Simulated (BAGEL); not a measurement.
# HF/cc-pVDZ (density fitting with cc-pvqz-jkfit) run of C3H5Cl (SMILES C/C=C/Cl)

Aim: the energy change on altering one bond length of C3H5Cl at HF/cc-pVDZ (density fitting with cc-pvqz-jkfit), from 2 runs. 

The calculation is run with BAGEL 1.2.2.

1 further run of the same task is left out (it didn't finish).

**The experiment to reproduce.**

NIST CCCBDB quotes, for the gas: dipole moment 1.97 D.

The results are compared with them further down.

## Step 1: The system as given

C3H5Cl has 9 atoms, charge 0, and is taken as a singlet. As SMILES, `C/C=C/Cl`. The coordinates come from a PBE0-D4/def2-TZVP relaxation.

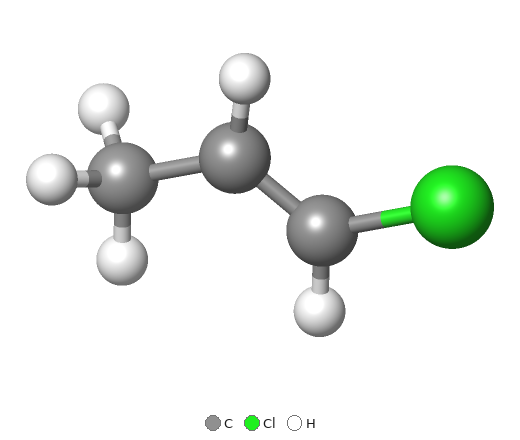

The structure, seen from a chosen angle (carbon grey, chlorine green, hydrogen white).

## Step 2: A single-point energy at HF/cc-pVDZ (density fitting with cc-pvqz-jkfit)

Input file input.json:

```json
{ "bagel" : [

{
  "title" : "molecule",
  "basis" : "cc-pvdz.json",
  "df_basis" : "cc-pvqz-jkfit",
  "angstrom" : true,
  "geometry" : [
    { "atom" : "C", "xyz" : [       0.174030,       1.081720,      -0.481760 ] },
    { "atom" : "C", "xyz" : [       0.079560,      -0.394680,      -0.311190 ] },
    { "atom" : "C", "xyz" : [      -0.271700,      -0.974230,       0.824660 ] },
    { "atom" : "Cl", "xyz" : [      -0.380880,      -2.682470,       1.023190 ] },
    { "atom" : "H", "xyz" : [      -0.499480,       1.426620,      -1.272190 ] },
    { "atom" : "H", "xyz" : [      -0.080490,       1.611010,       0.438130 ] },
    { "atom" : "H", "xyz" : [       1.185800,       1.376040,      -0.776810 ] },
    { "atom" : "H", "xyz" : [       0.312930,      -1.019920,      -1.168380 ] },
    { "atom" : "H", "xyz" : [      -0.519780,      -0.424080,       1.724330 ] }
  ]
},

{
  "title" : "hf"
},

{
  "title" : "print",
  "file" : "orbitals.molden",
  "orbitals" : true
}

]}
```

The basis set cc-pVDZ is read from a file made from the Basis Set Exchange's data (not shown).

On the command line:

```
$ BAGEL_NUM_THREADS=1 BAGEL input.json > input.out
```

The log of the run:

```text
* using 1 threads per process

  ===============================================================
  ===============================================================

  *** Geometry ***

  { "atom" : "C", "xyz" : [      0.328869,      2.044155,     -0.910394 ] },
  { "atom" : "C", "xyz" : [      0.150347,     -0.745837,     -0.588064 ] },
  { "atom" : "C", "xyz" : [     -0.513439,     -1.841028,      1.558382 ] },
  { "atom" : "Cl", "xyz" : [     -0.719759,     -5.069134,      1.933549 ] },
  { "atom" : "H", "xyz" : [     -0.943880,      2.695921,     -2.404091 ] },
  { "atom" : "H", "xyz" : [     -0.152104,      3.044368,      0.827946 ] },
  { "atom" : "H", "xyz" : [      2.240837,      2.600339,     -1.467958 ] },
  { "atom" : "H", "xyz" : [      0.591352,     -1.927369,     -2.207918 ] },
  { "atom" : "H", "xyz" : [     -0.982242,     -0.801395,      3.258511 ] },

  Number of auxiliary basis functions:      721

  Since a DF basis is specified, we compute 2- and 3-index integrals:
    o Being stored without compression. Storage requirement is 0.042 GB

  Number of basis functions:       85
  Number of electrons      :       40

    * METHOD: MOLECULE                             0.45

  *** RHF ***

  === Nuclear Repulsion ===
   142.3315447069

      * DIIS with orbital gradients will be used.

  === RHF iteration (cc-pvdz.json) ===
      0       -575.89473408          0.01254832           0.08
      1       -575.98932062          0.00530179           0.08
      2       -576.00244305          0.00170712           0.08
      3       -576.00419323          0.00042975           0.08
      4       -576.00430176          0.00008653           0.08
      5       -576.00431188          0.00003653           0.08
      6       -576.00431346          0.00001376           0.07
      7       -576.00431370          0.00000419           0.07
      8       -576.00431372          0.00000120           0.07
      9       -576.00431372          0.00000059           0.07
     10       -576.00431372          0.00000019           0.07
     11       -576.00431372          0.00000008           0.07
     12       -576.00431372          0.00000003           0.07
     13       -576.00431372          0.00000001           0.07
    * SCF iteration converged.

    * Permanent dipole moment:
           (   -0.093448,    -0.807392,     0.235714) a.u.

    * METHOD: HF                                   1.20

    * METHOD: PRINT                                0.01

  ===============================================================
```

Wall time 1.8 s (1 thread of Arm Neoverse V2, shared host).

## Step 3: The distorted shape, same level

Input file calc.json:

```json
{ "bagel": [

{
  "title": "molecule",
  "basis": "cc-pvdz.json",
  "df_basis": "cc-pvqz-jkfit",
  "angstrom": true,
  "geometry": [
    { "atom": "C", "xyz": [    0.595531,    1.777162,   -1.844744 ] },
    { "atom": "C", "xyz": [    0.501061,    0.300762,   -1.674174 ] },
    { "atom": "C", "xyz": [   -0.271700,   -0.974230,    0.824660 ] },
    { "atom": "Cl", "xyz": [   -0.380880,   -2.682470,    1.023190 ] },
    { "atom": "H", "xyz": [   -0.077979,    2.122062,   -2.635174 ] },
    { "atom": "H", "xyz": [    0.341011,    2.306452,   -0.924854 ] },
    { "atom": "H", "xyz": [    1.607301,    2.071482,   -2.139794 ] },
    { "atom": "H", "xyz": [    0.734431,   -0.324478,   -2.531364 ] },
    { "atom": "H", "xyz": [   -0.519780,   -0.424080,    1.724330 ] }
  ]
},
{ "title": "hf", "charge": 0 },
{ "title": "print", "file": "orbitals.molden", "orbitals": true }

]}
```

The basis set cc-pVDZ is read from a file made from the Basis Set Exchange's data (not shown).

On the command line:

```
$ BAGEL_NUM_THREADS=1 BAGEL calc.json > calc.out
```

The log of the run:

```text
* using 1 threads per process

  ===============================================================
  ===============================================================

  *** Geometry ***

  { "atom" : "C", "xyz" : [      1.125390,      3.358349,     -3.486061 ] },
  { "atom" : "C", "xyz" : [      0.946868,      0.568358,     -3.163730 ] },
  { "atom" : "C", "xyz" : [     -0.513439,     -1.841028,      1.558382 ] },
  { "atom" : "Cl", "xyz" : [     -0.719759,     -5.069134,      1.933549 ] },
  { "atom" : "H", "xyz" : [     -0.147359,      4.010116,     -4.979757 ] },
  { "atom" : "H", "xyz" : [      0.644417,      4.358563,     -1.747721 ] },
  { "atom" : "H", "xyz" : [      3.037359,      3.914534,     -4.043625 ] },
  { "atom" : "H", "xyz" : [      1.387873,     -0.613175,     -4.783585 ] },
  { "atom" : "H", "xyz" : [     -0.982242,     -0.801395,      3.258511 ] },

  Number of auxiliary basis functions:      721

  Since a DF basis is specified, we compute 2- and 3-index integrals:
    o Being stored without compression. Storage requirement is 0.042 GB

  Number of basis functions:       85
  Number of electrons      :       40

    * METHOD: MOLECULE                             0.46

  *** RHF ***

  === Nuclear Repulsion ===
   116.2065990733

      * DIIS with orbital gradients will be used.

  === RHF iteration (cc-pvdz.json) ===
      0       -575.62081236          0.01115802           0.09
      1       -575.70944405          0.00433157           0.09
      2       -575.72184189          0.00146284           0.09
      3       -575.72438500          0.00037628           0.10
      4       -575.72460345          0.00015659           0.08
      5       -575.72466044          0.00005704           0.09
      6       -575.72466911          0.00001908           0.09
      7       -575.72467022          0.00000826           0.09
      8       -575.72467037          0.00000167           0.09
      9       -575.72467037          0.00000056           0.08
     10       -575.72467037          0.00000020           0.09
     11       -575.72467037          0.00000007           0.09
     12       -575.72467037          0.00000003           0.08
     13       -575.72467037          0.00000002           0.09
     14       -575.72467037          0.00000001           0.09
     15       -575.72467037          0.00000001           0.08
    * SCF iteration converged.

    * Permanent dipole moment:
           (   -0.045821,    -0.658379,     0.088542) a.u.

    * METHOD: HF                                   1.58

    * METHOD: PRINT                                0.01

  ===============================================================
```

Run time: 2.2 s. Hardware: 1 thread of Arm Neoverse V2, shared host.

## Step 4: Results

Level: HF/cc-pVDZ (density fitting with cc-pvqz-jkfit).

| quantity | value |
| --- | --- |
| first shape: total energy | -576.00431 Eh |
| first shape: dipole moment | 2.15 D |
| first shape: HOMO energy | -9.61 eV |
| first shape: LUMO energy | 4.39 eV |
| first shape: HOMO–LUMO gap | 14.00 eV |
| distorted shape: total energy | -575.72467 Eh |
| distorted shape: dipole moment | 1.69 D |
| distorted shape: HOMO energy | -7.77 eV |
| distorted shape: LUMO energy | 1.90 eV |
| distorted shape: HOMO–LUMO gap | 9.67 eV |
| energy change with the C2–C3 bond stretched from 1.323 to 2.910 Å | 7.609 eV |

What this shows: One bond (distorted shape) is far stretched, which a spin-restricted single reference describes badly; a broken-symmetry solution may lie lower. With the C2–C3 bond stretched from 1.323 to 2.910 Å the energy rises by 7.61 eV (175 kcal/mol). The first shape isn't relaxed at this level, so the change isn't measured from a minimum. A restricted reference can't describe the breaking bond well at this length. Experiment gives 1.97 D for the dipole moment (NIST CCCBDB), so the computed value is 0.18 D (9 %) too high.
